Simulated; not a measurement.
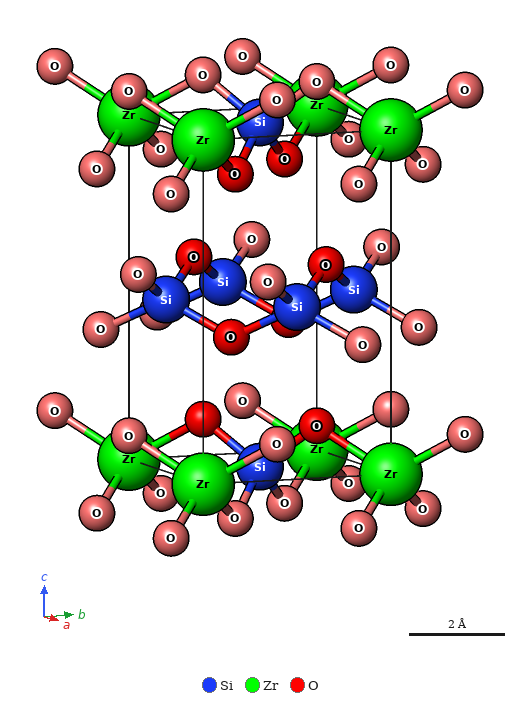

**Figure 1.** The structure (ball-and-stick view of the cell of the calculation, seen slightly off an axis; neighbours outside the cell are drawn fainter). Near neighbours in the crystal (not all of them lie inside the picture): Si has 4 O at 1.62 to 1.68 Å; Zr has 4 O at 1.95 Å; O has 2 Si at 1.68 Å; O has 1 Si at 1.62 Å and 1 Zr at 1.95 Å.

## Single-point calculation, with input and output: ZrSi$_{3}$O$_{8}$

- system: ZrSi$_{3}$O$_{8}$ (P-42m, 12 atoms in the cell)
- method: DFT r2SCAN, scalar-relativistic, plane waves, PAW, no spin polarisation

The structure derives from a Materials Project entry. It belongs to a series of runs on one base structure; here: band edges sought over the zone.

Input file:
```yaml
crystal:
  lattice:
    - [3.0229575953, -3.0229575953, 0.0]
    - [3.0229575953, 3.0229575953, 0.0]
    - [0.0, 0.0, 7.3562670643]
  atoms:
    - { symbol: Si, position: [0.5, 0.5, 0.0] }
    - { symbol: Zr, position: [0.0, 0.0, 0.0] }
    - { symbol: Si, position: [0.0, 0.5, 0.5] }
    - { symbol: Si, position: [0.5, 0.0, 0.5] }
    - { symbol: O, position: [0.7522596557, 0.2477403443, 0.4016790622] }
    - { symbol: O, position: [0.2477403443, 0.7522596557, 0.4016790622] }
    - { symbol: O, position: [0.2828921666, 0.7171078334, 0.8716048409] }
    - { symbol: O, position: [0.7171078334, 0.2828921666, 0.8716048409] }
    - { symbol: O, position: [0.7522596557, 0.7522596557, 0.5983209378] }
    - { symbol: O, position: [0.2477403443, 0.2477403443, 0.5983209378] }
    - { symbol: O, position: [0.2828921666, 0.2828921666, 0.1283951591] }
    - { symbol: O, position: [0.7171078334, 0.7171078334, 0.1283951591] }
basis:
  ecutwfc: 500
kpoints:
  mp_grid: { grid: [6, 6, 4] }
  band_path: { path: [VBM, CBM], npoints: 2 }
hamiltonian:
  xc: r2scan
scf:
  occupations: { method: gaussian, width: 0.02 }
output:
  forces: true
  stress: true
  eigenvalues: true
checkpoint:
  read: start.run
  write: ck
  compress: false
  write_wavefunctions: false
  write_every: 100000
```

Machine: 2 threads of Arm Neoverse V2, 128 GiB of memory available, shared host.

Launched with:
```bash
dft run input.yaml --threads 2 --pin off --max-ram 5120MiB --backend cpu --events-out ev --progress --plain --runs-dir out
```

Log:
```
Engine: dft, aarch64-unknown-linux-gnu
Pseudopotentials: kind: paw
Pseudopotential: Si, paw, valence charge 4, recommended cutoff 500 eV (meta_gga), Si.paw
Pseudopotential: Zr, paw, valence charge 12, recommended cutoff 500 eV (meta_gga), Zr.paw
Pseudopotential: O, paw, valence charge 6, recommended cutoff 500 eV (meta_gga), O.paw
Functional definition: r2SCAN
  parameter k0 = 0.174
  parameter k1 = 0.065
  parameter a1 = 4.9479
  exchange = r2scan_x(k0 = k0, k1 = k1, a1 = a1)
  correlation = r2scan_c
Crystal: 12 atoms, lattice volume = 134.447 Å³
Basis set: ecut = 500 eV, 3371 PW (Γ), exchange–correlation on 128×128×216 points (64 copies of the dense FFT grid, shifted against one another)
Bands: 48, of which v1, the nominal top of the filled ones, is band 36 counted from 1 (35 counted from 0)
Symmetry: 8 space group operations
Space group: P-42m (ITA 111), of the structure as read, at distance tolerance 5.1e-5 Å
k-points: 30 of 144 (time reversal used)
Non-local potential: Si, projectors of the file, l = 0: 2, l = 1: 2, l = 2: 2
Non-local potential: Zr, projectors of the file, l = 0: 3, l = 1: 2, l = 2: 2, l = 3: 2
Non-local potential: O, projectors of the file, l = 0: 2, l = 1: 2, l = 2: 1
PAW form: soft (Blöchl's): semilocal exchange-correlation on the pseudo side does not see the compensation charge
PAW frozen core: Si, regenerated for the run's functional (the file was generated under x = pbe(κ = 0.804, μ = 0.2195149727645171), c = pbe(β = 0.06672455060314922))
PAW frozen core: Zr, regenerated for the run's functional (the file was generated under x = pbe(κ = 0.804, μ = 0.2195149727645171), c = pbe(β = 0.06672455060314922))
PAW frozen core: O, regenerated for the run's functional (the file was generated under x = pbe(κ = 0.804, μ = 0.2195149727645171), c = pbe(β = 0.06672455060314922))
PAW one-centre angular grid: Si, 302 points (default); XC on 160 Gauss nodes
PAW one-centre angular grid: Zr, 590 points (default); XC on 160 Gauss nodes
PAW one-centre angular grid: O, 302 points (default); XC on 160 Gauss nodes
Initial density: read from a saved state, or passed on in memory by an earlier SCF of this step, an earlier step, the calling program or the single point that the run made first
Initial wavefunctions: pseudopotential atomic-orbital guess
Functional: x = r2scan, c = r2scan; τ floored in thin density (d = 2e-4 eV/Å³)
iter 1 solved again at ethr=3.12e-7 eV; its pass at ethr=3.10e-3 eV (dr2=2.25e-4 eV) is discarded
SCF iter   1: F=—  HF=-10674.009454 eV  |F-HF|=—  |Δ(HF+E_count)|=         —  Δρ=1.31e-6  dr2=1.61e-9  dr2_τ=2.25e-10  ethr=3.12e-7  ⟨swp⟩=4.0  Hψ=10556  notcnv=0
eigensolver tolerance schedule: the retry pair's looser diagonalisation over-reported the residual by 139345.09 of it (diagonalisation noise at an unbounded share of the residual, at the tolerance the schedule requests for it); recorded, not acted on — ethr = c·dr2/N_el stays at c = 1.0e-1
preconditioner: auto → Resta (q_TF=auto, 2.459 Å⁻¹)  ε∞=3.5  [insulator: Δε(μ)=4.949 eV  Ē_g=16.865 eV  σ=0.020 eV  W_gap=1.00  n_scr=36 (ndim 8)  ℏωp=26.8 eV  f_vac=0.000  D(μ)=0.00/eV (n_scr^D=0)  ε∞_Penn≈3.5]
SCF iter   2: F=—  HF=-10674.009449 eV  |F-HF|=—  |Δ(HF+E_count)|=   5.23e-6  Δρ=1.27e-6  dr2=1.55e-9  dr2_τ=3.73e-10  ethr=2.24e-12  ⟨swp⟩=8.3  Hψ=6206  notcnv=0
SCF iter   3: F=-10674.009449 eV  HF=-10674.009449 eV  |F-HF|=2.51e-10  |Δ(HF+E_count)|=  3.20e-10  Δρ=6.31e-7  dr2=3.78e-10  dr2_τ=4.69e-11  ethr=2.15e-12  ⟨swp⟩=1.0  Hψ=3761  notcnv=0
SCF 1 converged in 3 iterations: F = -10674.009449 eV  dr2 = 3.78e-10
  greatest PAW one-centre occupation: 0.990 electrons in one spin orbital (limit 2), on the Zr atom at site 1 (counted from 0), in its partial waves of l = 1
NSCF: frozen V_eff on 40 k-points
NSCF: frozen V_eff on 40 k-points
NSCF: frozen V_eff on 40 k-points
NSCF: frozen V_eff on 40 k-points
NSCF: frozen V_eff on 26 k-points
NSCF: frozen V_eff on 6 k-points
NSCF: frozen V_eff on 16 k-points
NSCF: frozen V_eff on 16 k-points
NSCF: frozen V_eff on 8 k-points
NSCF: frozen V_eff on 11 k-points
NSCF: frozen V_eff on 3 k-points
NSCF: frozen V_eff on 3 k-points
SCF converged after 3 iterations
Free energy (F): -10674.009449 eV
Harris-Foulkes:  -10674.009449 eV  (|F-HF|=2.51e-10)
Internal energy: -10674.009449 eV  (E = F + TS)
E sigma→0 (E₀):  -10674.009449 eV
Fermi energy:    8.235521 eV
--- Per-component energies (eV) ---
  E_band       = -288.001235
  E_kinetic    = 1901.402718
  E_local      = -3908.538478  (includes V_loc(G=0)·N_el)
  E_nonlocal   = 522.650553
  E_hartree    = 1364.964744
  E_xc         = -905.128001
  E_vxc        = -1220.123432  (∫ρ·V_xc dr)
  E_paw        = -5813.289097  (= ΣΔE_a)
  E_vpaw       = -389.080433  (= ΣTr[D̂ρ^β])
  E_aug_tail   = 0.008493  (compensation charges beyond the density's cutoff)
  E_vtau       = 75.750815  (kinetic-family band-sum trace: ∫τ·v_τ [+ j·A + Jᵃ·Aᵃ] dr)
  E_ewald      = -3835.430812
  E_core_change = -0.649568  (= ΣΔE_core)
  E_smearing   = -0.000000  (= −TS)
  E_closure    = 0.000000  (closes the sum)
  Σ components = -10674.009449   (vs F -10674.009449, Δ=0.00e0)
--- Forces (eV/Å), atoms counted from 1 ---
  atom   1  Si     0.00000000     0.00000000    -0.00000000
  atom   2  Zr    -0.00000000    -0.00000000     0.00000000
  atom   3  Si     0.00000000     0.00000000    -0.00000000
  atom   4  Si     0.00000000     0.00000000    -0.00000000
  atom   5  O      0.00000000     0.00138387     0.00448126
  atom   6  O      0.00000000    -0.00138387     0.00448126
  atom   7  O      0.00000000     0.00218638     0.00715734
  atom   8  O     -0.00000000    -0.00218638     0.00715734
  atom   9  O     -0.00138387    -0.00000000    -0.00448126
  atom  10  O      0.00138387    -0.00000000    -0.00448126
  atom  11  O     -0.00218638    -0.00000000    -0.00715734
  atom  12  O      0.00218638     0.00000000    -0.00715734
  max |Σ_I F_I| component: 2.15e-16 eV/Å
--- Stress (GPa, compression-positive) ---
        0.049112       0.000000      -0.000000
        0.000000       0.049112       0.000000
       -0.000000       0.000000      -0.026799
  P = ⅓ Tr σ = 0.0238 GPa (0.238 kbar)
--- Band table (eV; the first three rows and the last of 30) ---
  k-point 0: bands = ["-43.0442", "-20.8619", "-20.8619", "-20.7107", "-14.7797", "-13.8904", "-12.7441", "-12.7441", "-12.3951", "-11.9599", "-11.7261", "-11.7261", "-3.2576", "-0.3500", "0.5762", "0.5762", "0.8299", "0.9755", "1.5813", "1.6724", "1.6724", "1.7969", "2.2377", "2.2383", "3.1886", "3.3110", "3.3110", "3.8264", "3.8264", "4.4422", "4.5745", "5.0880", "5.0880", "5.4202", "5.4202", "5.4517", "10.7101", "11.1422", "11.7181", "11.7181", "12.3459", "13.0837", "13.8285", "14.0775", "15.5129", "15.5129", "16.7306", "17.2163"]
  k-point 1: bands = ["-43.0442", "-20.8620", "-20.8620", "-20.7108", "-14.7627", "-13.9291", "-12.7443", "-12.7443", "-12.3203", "-12.0126", "-11.7259", "-11.7259", "-3.2556", "-0.3668", "0.5762", "0.5762", "0.7551", "0.9446", "1.6823", "1.6966", "1.6966", "1.8293", "2.1852", "2.3439", "3.2911", "3.2911", "3.3128", "3.7964", "3.7964", "4.2208", "4.5415", "5.0444", "5.0444", "5.4553", "5.4790", "5.4790", "10.8728", "11.2290", "11.7970", "11.7970", "12.3455", "13.1686", "13.5466", "14.0130", "15.4586", "15.4586", "16.7369", "17.1681"]
  k-point 2: bands = ["-43.0442", "-20.8619", "-20.8619", "-20.7109", "-14.7444", "-13.9680", "-12.7445", "-12.7445", "-12.1862", "-12.1257", "-11.7257", "-11.7257", "-3.2535", "-0.3832", "0.5761", "0.5761", "0.6931", "0.9127", "1.7222", "1.7222", "1.7715", "1.9295", "2.0796", "2.4171", "3.2652", "3.2652", "3.7040", "3.7523", "3.7726", "3.7726", "4.5076", "5.0093", "5.0093", "5.4594", "5.5276", "5.5276", "10.9647", "11.4579", "11.8793", "11.8793", "12.3450", "12.9744", "13.7047", "13.7175", "15.3993", "15.3993", "16.7403", "17.1237"]
  k-point 29: bands = ["-43.0415", "-20.9116", "-20.9116", "-20.7036", "-13.5529", "-13.3641", "-13.3641", "-13.0330", "-12.9637", "-12.2614", "-11.8760", "-11.8760", "-1.8650", "-1.8650", "-0.0907", "0.8401", "0.9069", "0.9069", "0.9953", "1.0956", "1.3180", "1.6015", "2.9423", "3.2695", "3.2695", "3.4811", "4.2278", "4.2278", "4.4860", "4.6790", "4.6809", "4.6809", "4.9825", "4.9825", "5.0315", "5.4501", "11.4171", "12.0388", "12.9548", "12.9548", "13.1950", "13.1950", "13.4586", "15.8219", "15.8219", "16.3216", "16.5090", "17.9009"]
```

Key numbers:

| quantity | value |
| --- | --- |
| outcome | converged |
| space group (tolerance 0.01 Å) | P-42m (111) |
| electrons treated | 72 |
| free energy | −10674.0094 eV |
| Fermi energy | 8.236 eV |
| gap on the k-point mesh | 4.95 eV |
| gap on the band path | 4.94 eV |
| pressure | 0.02 GPa |
| largest force (length of the vector) | 0.007 eV/Å |
| wall time | 86 s (CPU time 2.8 min) |
| peak memory | 0.63 GiB |
